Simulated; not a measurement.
# Deformation potentials of SiO2 (Ima2) by GW

Aim: how the gap of SiO2 (Ima2) follows strain, by a semilocal functional, a hybrid and G0W0.

Calculated with an electronic-structure code; a semilocal functional, HSE06 and G0W0, plane waves, PAW.

## 1. The starting structure

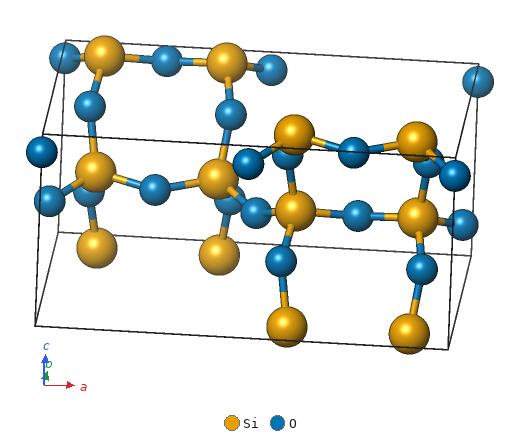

The starting structure, seen slightly off an axis (silicon orange, oxygen blue). This picture shows the conventional cell, with its axes. Bonds to atoms that aren't drawn are left out. Some periodic images of atoms are drawn too.

The start is a cell from the Crystallography Open Database.

## 2. Unstrained: relaxing the ions

Gaps follow bond lengths, so the structure is brought to rest first.

This step: DFT, LDA, plane waves, PAW; PAW set soft_1.

Input file input.yaml:

```yaml
crystal:
  lattice:
    - [-5.1085, 3.97895, 2.47825]
    - [5.1085, -3.97895, 2.47825]
    - [5.1085, 3.97895, -2.47825]
  atoms:
    - { symbol: Si, position: [0.8566, 0.60183, 0.45843] }
    - { symbol: Si, position: [0.1434, 0.39817, 0.54157] }
    - { symbol: Si, position: [0.8566, 0.89817, 0.75477] }
    - { symbol: Si, position: [0.1434, 0.10183, 0.24523] }
    - { symbol: O, position: [0.87536, 0.7641, 0.26992] }
    - { symbol: O, position: [0.49418, 0.60544, 0.73008] }
    - { symbol: O, position: [0.87536, 0.10544, 0.61126] }
    - { symbol: O, position: [0.49418, 0.2641, 0.38874] }
    - { symbol: O, position: [0.9661, 0.79157, 0.67453] }
    - { symbol: O, position: [0.11704, 0.29157, 0.32547] }
    - { symbol: O, position: [0.09431, 0.59431, 0.5] }
    - { symbol: O, position: [0.09431, 0.09431, 0.0] }
kpoints:
  mp_grid: { grid: [6, 6, 6] }
hamiltonian:
  xc: lda
  pseudopotentials: { kind: paw, paw: { folder: soft_1 }, xc_functional: pbe }
scf:
  occupations: { method: fermi_dirac, width: 0.02 }
relax:
  f_tol: 0.01
output:
  write_density: true
  write_potential: true
  elf: true
  volumetric_format: npy
```

Command:

```sh
$ dft run input.yaml --threads 2 --pin off --max-ram 73728MiB --backend cuda --events-out ev --progress --plain --runs-dir out --devices 1 --max-vram 13GiB
```

Numbers of over 12 decimals in the logs are rounded to 6 here.

Output:

```text
GPUs: using 1 of 1 available (devices: 1).
Engine: dft, x86_64-unknown-linux-gnu
Pseudopotentials: kind: paw
Pseudopotential: Si, paw, valence charge 4, recommended cutoff 420 eV (normal), soft_1/Si.paw
Pseudopotential: O, paw, valence charge 6, recommended cutoff 420 eV (normal), soft_1/O.paw
Functional definition: SPW92
  exchange = slater_x
  correlation = pw_c
device memory: the entry about to start is reckoned to put 2.9 GiB on a device that reports 68.4 GiB free (of which the cap on the GPU budget leaves the run 13.0 GiB)
GPU FFT provider: cuFFT
GPU libraries: cuBLAS 13.8.2, cuFFT 12.4.0, cuSOLVER 12.3.4
Crystal: 12 atoms, lattice volume = 201.496 Å³
Basis set: ecut = 420 eV, 3965 PW (Γ)
Bands: 44, of which v1, the nominal top of the filled ones, is band 32 counted from 1 (31 counted from 0)
Symmetry: 4 space group operations
Space group: Ima2 (ITA 46), of the structure as read, at distance tolerance 5.9e-5 Å
k-points: 46 of 216 (time reversal used)
Non-local potential: Si, projectors of the file, l = 0: 2, l = 1: 2, l = 2: 1
Non-local potential: O, projectors of the file, l = 0: 2, l = 1: 2, l = 2: 1
PAW form: soft (Blöchl's): semilocal exchange-correlation on the pseudo side does not see the compensation charge
PAW frozen core: Si, regenerated for the run's functional, and the local potential with it (the file was generated under x = pbe(κ = 0.804, μ = 0.219515), c = pbe(β = 0.066725))
PAW frozen core: O, regenerated for the run's functional, and the local potential with it (the file was generated under x = pbe(κ = 0.804, μ = 0.219515), c = pbe(β = 0.066725))
PAW one-centre angular grid: Si, 110 points (default); XC on 64 Gauss nodes
PAW one-centre angular grid: O, 110 points (default); XC on 64 Gauss nodes
Initial density: superposition of atomic densities (chi_scale 0.1, normalization cell, long waves kept (reshape's long-wave potential 0.04 eV rms))
Initial wavefunctions: pseudopotential atomic-orbital guess
GPU buffer pool allocated for 110592 grid points (all kernels)
GPU transforms: local potential and band sums: pruned to the plane-wave sphere, on 48×48×48
Functional: x = slater, c = lda
SCF iter   1: F=—  HF=-6896.831009 eV  |F-HF|=—  |Δ(HF+E_count)|=         —  Δρ=1.08e-1  dr2=2.11e1  ethr=3.10e-3  ⟨swp⟩=7.0  Hψ=9974  notcnv=0  defer=22
preconditioner: auto → Resta (q_TF=auto, 2.254 Å⁻¹)  ε∞=2.4  [insulator: Δε(μ)=7.283 eV  Ē_g=17.645 eV  σ=0.020 eV  W_gap=1.00  n_scr=44 (ndim 8)  ℏωp=20.9 eV  f_vac=0.247  D(μ)=0.00/eV (n_scr^D=0)  ε∞_Penn≈2.4]
SCF iter   2: F=—  HF=-6890.906202 eV  |F-HF|=—  |Δ(HF+E_count)|=    5.92e0  Δρ=3.93e-2  dr2=1.26e0  ethr=3.10e-3  ⟨swp⟩=4.4  Hψ=5674  notcnv=0  defer=207
[...]
NSCF: frozen V_eff on 46 k-points
[...]
SCF converged after 5 iterations
Free energy (F): -6890.601406 eV
Harris-Foulkes:  -6890.601406 eV  (|F-HF|=1.82e-8)
Internal energy: -6890.601406 eV  (E = F + TS)
E sigma→0 (E₀):  -6890.601406 eV
Fermi energy:    2.461155 eV
--- Per-component energies (eV) ---
  E_band       = -462.876762
  E_kinetic    = 1549.136387
  E_local      = -5748.197509  (includes V_loc(G=0)·N_el)
  E_nonlocal   = 529.791865
  E_hartree    = 2252.545639
  E_xc         = -790.872059
  E_vxc        = -921.408277  (∫ρ·V_xc dr)
  E_paw        = -3165.085892  (= ΣΔE_a)
  E_vpaw       = -377.287686  (= ΣTr[D̂ρ^β])
  E_aug_tail   = 0.006827  (compensation charges beyond the density's cutoff)
  E_ewald      = -1519.039360
  E_core_change = 1.112695  (= ΣΔE_core)
  E_smearing   = -0.000000  (= −TS)
  E_closure    = -0.000000  (closes the sum)
  Σ components = -6890.601406   (vs F -6890.601406, Δ=0.00e0)
--- Forces (eV/Å), atoms counted from 1 ---
  atom   1  Si    -0.00031253    -0.00368404    -0.00141173
  atom   2  Si     0.00031253     0.00368404    -0.00141173
  atom   3  Si     0.00031253    -0.00368404    -0.00141173
  atom   4  Si    -0.00031253     0.00368404    -0.00141173
  atom   5  O     -0.00020399    -0.00214057     0.00259777
  atom   6  O      0.00020399     0.00214057     0.00259777
  atom   7  O      0.00020399    -0.00214057     0.00259777
  atom   8  O     -0.00020399     0.00214057     0.00259777
  atom   9  O      0.00000000     0.00077881    -0.00222037
  atom  10  O      0.00000000    -0.00077881    -0.00222037
  atom  11  O     -0.00000000     0.00000000    -0.00015370
  atom  12  O      0.00000000     0.00000000    -0.00015370
  max |Σ_I F_I| component: 3.97e-6 eV/Å
--- Band table (eV; the first three rows and the last of 46) ---
  k-point 0: bands = [... 28 lower, -1.2466, -0.9971, -0.8438, -0.7376, 5.3114, 8.6287, 8.8147, 8.9631, ... 8 higher]
  k-point 1: bands = [... 28 lower, -1.2663, -0.9841, -0.8392, -0.6893, 5.4798, 8.2794, 8.7011, 8.8582, ... 8 higher]
  k-point 2: bands = [... 28 lower, -1.1515, -0.9718, -0.8079, -0.6212, 5.9315, 7.5041, 8.6665, 8.8131, ... 8 higher]
  k-point 45: bands = [... 28 lower, -1.2426, -0.9170, -0.5377, -0.4922, 7.1978, 7.2439, 7.9082, 8.0671, ... 8 higher]
--- Relaxed structure (6 steps of the walk, 6 accepted, 0 SCFs on fresh bases) ---
  F+E_penalty+E_count = -6890.60140598 eV   max|allowed force component| = 3.684e-3 eV/Å
  atoms:
    - { symbol: Si, position: [0.858955, 0.604159, 0.462161] }
    - { symbol: Si, position: [0.141998, 0.396794, 0.537839] }
    - { symbol: Si, position: [0.858955, 0.896794, 0.754796] }
    - { symbol: Si, position: [0.141998, 0.104159, 0.245204] }
    - { symbol: O, position: [0.887796, 0.773642, 0.279149] }
    - { symbol: O, position: [0.494493, 0.608647, 0.720851] }
    - { symbol: O, position: [0.887796, 0.108647, 0.614154] }
    - { symbol: O, position: [0.494493, 0.273642, 0.385846] }
    - { symbol: O, position: [0.973004, 0.791962, 0.681043] }
    - { symbol: O, position: [0.110919, 0.291962, 0.318957] }
    - { symbol: O, position: [0.080217, 0.580217, 0.5] }
    - { symbol: O, position: [0.080217, 0.080217, 0] }
```

Elapsed: 34 s, on 1 × NVIDIA H100 80GB HBM3 (shared by 6 runs) with 2 threads of AMD EPYC 7R13 (Zen 3), shared host; peak memory 1.1 GiB.

Relaxation path:

```
step  energy less that of the first step (eV)  largest force component (eV/Å)
   1                                   0.0000                          0.4369
   2                                  -0.0178                          0.3530
   3                                  -0.0435                          0.4687
   4                                  -0.0578                          0.0261
   5                                  -0.0578                          0.0263
   6                                  -0.0580                          0.0037
```

The run keeps the 4 symmetry operations that it works with, so distortions that break them were not tested.

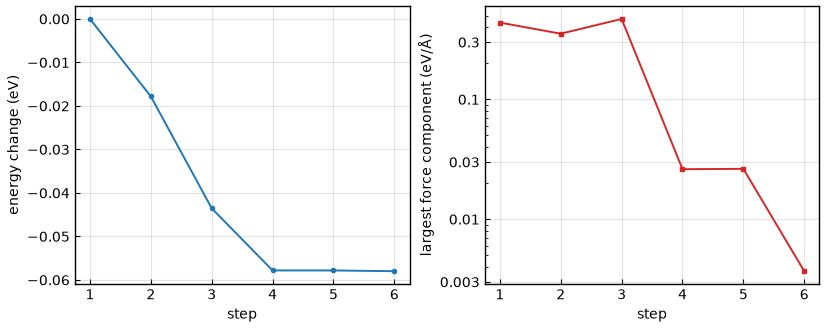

Energy and largest force along the relaxation.

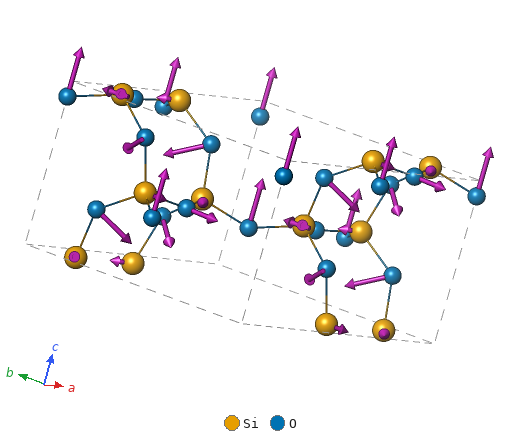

Displacements in the relaxation, exaggerated; the longest in the cell stands for 0.07 Å. Bonds to atoms that aren't drawn are left out. Some periodic images of atoms are drawn too.

The atoms that moved most (Å):

```
atom      dx      dy      dz  length
 O11   0.000   0.000  -0.070   0.070
 O12   0.000   0.000  -0.070   0.070
  O5   0.032   0.048   0.032   0.066
  O7  -0.032   0.048   0.032   0.066
  O6  -0.032  -0.048   0.032   0.066
  O8   0.032  -0.048   0.032   0.066
 O10   0.000  -0.052   0.002   0.052
  O9   0.000   0.052   0.002   0.052
```

## 3. Unstrained: LDA

Input file input.yaml:

```yaml
crystal:
  lattice:
    - [-5.1085, 3.97895, 2.47825]
    - [5.1085, -3.97895, 2.47825]
    - [5.1085, 3.97895, -2.47825]
  atoms:
    - { symbol: Si, position: [0.8589546134, 0.6041588463, 0.4621608046] }
    - { symbol: Si, position: [0.1419980417, 0.3967938088, 0.5378391954] }
    - { symbol: Si, position: [0.8589546134, 0.8967938088, 0.7547957671] }
    - { symbol: Si, position: [0.1419980417, 0.1041588463, 0.2452042329] }
    - { symbol: O, position: [0.8877957238, 0.77364206, 0.2791490745] }
    - { symbol: O, position: [0.4944929855, 0.6086466493, 0.7208509255] }
    - { symbol: O, position: [0.8877957238, 0.1086466493, 0.6141536637] }
    - { symbol: O, position: [0.4944929855, 0.27364206, 0.3858463363] }
    - { symbol: O, position: [0.9730043236, 0.7919617673, 0.6810425562] }
    - { symbol: O, position: [0.1109192111, 0.2919617673, 0.3189574438] }
    - { symbol: O, position: [0.0802168683, 0.5802168683, 0.5] }
    - { symbol: O, position: [0.0802168683, 0.0802168683, 0.0] }
kpoints:
  mp_grid: { grid: [6, 6, 6] }
  band_path:
    path:
      - [0.0, 0.0, 0.0]
      - [0.5, -0.5, -0.5]
      - [0.59833332, -0.59833332, -0.40166668]
      - [0.40166668, -0.40166668, 0.40166668]
      - [-0.30883604, -0.30883604, 0.30883604]
      - [0.30883604, -0.69116396, -0.30883604]
      - [0.0, -0.5, 0.0]
      - [0.25, -0.75, 0.25]
      - [0.0, -0.5, 0.5]
    npoints: 1
hamiltonian:
  xc: lda
  pseudopotentials: { kind: paw, paw: { folder: soft_1 }, xc_functional: pbe }
scf:
  occupations: { method: fermi_dirac, width: 0.02 }
  n_extra_bands: 8
output:
  eigenvalues: true
  forces: true
  stress: true
```

Output:

```text
[...]
GPUs: using 1 of 1 available (devices: 1).
[...]
GPU FFT provider: cuFFT
GPU libraries: cuBLAS 13.8.2, cuFFT 12.4.0, cuSOLVER 12.3.4
Crystal: 12 atoms, lattice volume = 201.496 Å³
Basis set: ecut = 420 eV, 3965 PW (Γ)
Bands: 40, of which v1, the nominal top of the filled ones, is band 32 counted from 1 (31 counted from 0)
Symmetry: 4 space group operations
[...]
k-points: 46 of 216 (time reversal used)
[...]
GPU buffer pool allocated for 110592 grid points (all kernels)
[...]
SCF iter   1: F=—  HF=-6897.235528 eV  |F-HF|=—  |Δ(HF+E_count)|=         —  Δρ=1.10e-1  dr2=2.19e1  ethr=3.10e-3  ⟨swp⟩=8.6  Hψ=10070  notcnv=0
[...]
SCF iter  10: F=-6890.601406 eV  HF=-6890.601406 eV  |F-HF|=5.41e-8  |Δ(HF+E_count)|=   3.13e-7  Δρ=3.38e-6  dr2=2.59e-8  ethr=1.56e-10  ⟨swp⟩=15.7  Hψ=11481  notcnv=0
SCF 1 converged in 10 iterations: F = -6890.601406 eV  dr2 = 2.59e-8
[...]
NSCF: frozen V_eff on 9 k-points
SCF converged after 10 iterations
Free energy (F): -6890.601406 eV
[...]
Internal energy: -6890.601406 eV  (E = F + TS)
E sigma→0 (E₀):  -6890.601406 eV
Fermi energy:    2.461135 eV
[...]
--- Forces (eV/Å), atoms counted from 1 ---
  atom   1  Si    -0.00030808    -0.00370042    -0.00139208
  atom   2  Si     0.00030808     0.00370042    -0.00139208
  atom   3  Si     0.00030808    -0.00370042    -0.00139208
  atom   4  Si    -0.00030808     0.00370042    -0.00139208
  atom   5  O     -0.00020159    -0.00215921     0.00255686
  atom   6  O      0.00020159     0.00215921     0.00255686
  atom   7  O      0.00020159    -0.00215921     0.00255686
  atom   8  O     -0.00020159     0.00215921     0.00255686
  atom   9  O      0.00000000     0.00082464    -0.00218754
  atom  10  O      0.00000000    -0.00082464    -0.00218754
  atom  11  O     -0.00000000     0.00000000    -0.00013896
  atom  12  O      0.00000000     0.00000000    -0.00013896
  max |Σ_I F_I| component: 6.14e-6 eV/Å
--- Stress (GPa, compression-positive) ---
        0.260991       0.000000       0.000000
        0.000000       1.158891       0.000000
        0.000000       0.000000       0.540035
  P = ⅓ Tr σ = 0.6533 GPa (6.533 kbar)
--- Band table (eV; the first three rows and the last of 46) ---
  k-point 0: bands = [... 28 lower, -1.2465, -0.9971, -0.8437, -0.7375, 5.3113, 8.6287, 8.8144, 8.9631, ... 4 higher]
  k-point 1: bands = [... 28 lower, -1.2662, -0.9841, -0.8391, -0.6892, 5.4797, 8.2792, 8.7011, 8.8583, ... 4 higher]
  k-point 2: bands = [... 28 lower, -1.1514, -0.9718, -0.8079, -0.6212, 5.9315, 7.5040, 8.6665, 8.8131, ... 4 higher]
  k-point 45: bands = [... 28 lower, -1.2425, -0.9169, -0.5376, -0.4922, 7.1977, 7.2440, 7.9079, 8.0671, ... 4 higher]
```

The job ended after 12 s (1 × NVIDIA H100 80GB HBM3 (shared by 6 runs) with 2 threads; peak memory 0.97 GiB).

This step gave:

```yaml
pressure: 0.6533 GPa
gap: 5.743 eV
valence_top_at: k = (0.000, -0.500, 0.500)
conduction_bottom_at: Γ
least_direct_gap: 6.049 eV
```

The gap is indirect, with the least direct gap 0.31 eV higher.

## 4. Unstrained: G0W0

Now the one-shot GW correction: screening in the RPA, then the self-energy of the levels asked for. This step takes PAW set soft_1 files.

This step: G0W0 on LDA, plane waves, PAW; PAW set soft_1.

input.yaml, the sections that differ from step 3:

```yaml
kpoints:
  mp_grid: { grid: [4, 4, 4] }
scf:
  occupations: { method: fixed }
gw:
  n_empty_bands: 757
  ecut_chi: 140
  qp_bands: [v4, c4]
  qp_kpoints: band_edges
  screening: { model: contour_deformation }
# crystal, hamiltonian: as in step 3
# output: removed
```

Output:

```text
GPUs: using 1 of 1 available (devices: 1).
[...]
GPU FFT provider: cuFFT
GPU libraries: cuBLAS 13.8.2, cuFFT 12.4.0, cuSOLVER 12.3.4
Crystal: 12 atoms, lattice volume = 201.496 Å³
Basis set: ecut = 420 eV, 3965 PW (Γ)
Bands: 44, of which v1, the nominal top of the filled ones, is band 32 counted from 1 (31 counted from 0)
Symmetry: 4 space group operations
[...]
k-points: 18 of 64 (time reversal used)
[...]
GPU buffer pool allocated for 110592 grid points (all kernels)
[...]
SCF iter   1: F=—  HF=-6897.228612 eV  |F-HF|=—  |Δ(HF+E_count)|=         —  Δρ=1.10e-1  dr2=2.19e1  ethr=3.10e-3  ⟨swp⟩=4.9  Hψ=3251  notcnv=0  defer=141
[...]
SCF iter  10: F=-6890.600975 eV  HF=-6890.600975 eV  |F-HF|=1.99e-8  |Δ(HF+E_count)|=   3.53e-9  Δρ=2.52e-6  dr2=1.16e-8  ethr=1.56e-10  ⟨swp⟩=3.3  Hψ=2746  notcnv=0
SCF 1 converged in 10 iterations: F = -6890.600975 eV  dr2 = 1.16e-8
[...]
G₀W₀ screening: q 1/18
[... further progress lines ...]
[...]
SCF converged after 10 iterations
Free energy (F): -6890.600975 eV
[...]
Internal energy: -6890.600975 eV  (E = F + TS)
E sigma→0 (E₀):  -6890.600975 eV
Fermi energy:    -0.431772 eV
[...]
--- Band table (eV; the first three rows and the last of 18) ---
  k-point 0: bands = [... 28 lower, -1.2465, -0.9970, -0.8437, -0.7375, 5.3114, 8.6287, 8.8145, 8.9631, ... 8 higher]
  k-point 1: bands = [... 28 lower, -1.2303, -0.9722, -0.8298, -0.6508, 5.6776, 7.8949, 8.6950, 8.8103, ... 8 higher]
  k-point 2: bands = [... 28 lower, -1.0442, -1.0121, -0.7678, -0.6014, 6.3821, 6.9450, 8.6370, 8.8167, ... 8 higher]
  k-point 17: bands = [... 28 lower, -1.2425, -0.9169, -0.5377, -0.4921, 7.1978, 7.2440, 7.9081, 8.0671, ... 8 higher]
--- G₀W₀: contour deformation, 6 samples at zero and on the imaginary axis and 2 off it, 64 q-points, 757 empty bands' worth ---
  eigenvalues of the whole cell's RPA ε∞ on this k-mesh (on a slab, of 1 + 4πα/V) = 1.9418, 2.0069, 2.0284; static W/v taken at q = 0 is 0.500509
  bands read: the sum over 789 bands ends inside a degenerate multiplet in 2 slots, whose members it reads at an even weight; the widest, k=7: bands 789 to 790 (counted from 1) at 1/2 each
  gw.qp_kpoints: band_edges: 18 of 18 stored k-points solved, in 1 pass; an edge of the gap read off the rows below is read off those points alone
    ik  band        ε_KS         Σx   Σc(E_QP)       V_xc       Z   E_QP_lin       E_QP  E_QP is
     0    29     -1.2465   -26.1213     4.0398   -20.1756  0.8042    -3.1855    -3.1523  root
     0    30     -0.9970   -26.2711     3.9819   -20.4153  0.8063    -2.9017    -2.8709  root
     0    31     -0.8437   -26.6123     3.9767   -20.7988  0.8066    -2.7093    -2.6805  root
     0    32     -0.7375   -26.2441     3.9549   -20.4414  0.8062    -2.6149    -2.5852  root
     0    33      5.3114    -5.8139    -2.9060   -10.1441  0.8822     6.7456     6.7356  root
     0    34      8.6287    -5.2179    -3.3504   -10.3189  0.8678    10.3986    10.3793  root
     0    35      8.8145    -6.2432    -3.4566   -11.5010  0.8738    10.6355    10.6157  root
     0    36      8.9631    -8.1139    -3.7227   -13.9074  0.8568    11.0631    11.0339  root
[...]
17    33      7.1978    -6.4721    -3.0292   -11.1105  0.8717     8.8216     8.8070  root
    17    34      7.2440    -7.3067    -3.2630   -12.3253  0.8675     9.0176     8.9996  root
    17    35      7.9081    -4.9019    -2.7201    -9.0141  0.8822     9.3110     9.3003  root
    17    36      8.0671    -7.0711    -3.2636   -12.1475  0.8655     9.9000     9.8798  root
```

Wall time 2.4 min (1 × NVIDIA H100 80GB HBM3 (shared by 6 runs) with 2 threads); peak memory 3.8 GiB; 4 min of CPU time.

Numbers from this step:

| Quantity | Value |
| --- | --- |
| bands summed | 789 |
| RPA ε∞ on this mesh (eigenvalues) | 1.942, 2.007, 2.028 |
| plane waves in the screening matrix | 763 |
| q-points in the mesh | 64 |
| G0W0 gap on the mesh | 8.972 eV |
| k of the valence top | 0, -0.5, -0.5 |
| k of the conduction bottom | 0, 0, 0 |
| starting gap on the mesh | 5.743 eV |
| Z at the valence top | 0.8069 |
| Z at the conduction bottom | 0.8822 |
| least direct G0W0 gap on the computed points | 9.321 eV |

The gap on the mesh goes from 5.74 eV to 8.97 eV, a correction of +3.23 eV. Between the two edge states, bare exchange in place of the xc potential would open the gap by 10.09 eV, and correlation takes back 6.86 eV.

[end of part 1 of 5]

[Paths, hosts, dates, memory and timing lines, banners, echoed tables and standing remarks are left out of the program output.]

[Logs are printed without paths, hosts, clocks, repeated set-up lines and the standing remarks that a program may print on its own settings, such as how far it seeks lower states.]

[Runs of the session that timed out or met a known fault of the program may be left out.]

[Cells called generated may have been cut or substituted from an entry of the Crystallography Open Database or the Materials Project.]

[Hosts, paths, dates, database ids (printed as entryN), source tags and the programs' standing remarks are cut or masked in the printed files.]
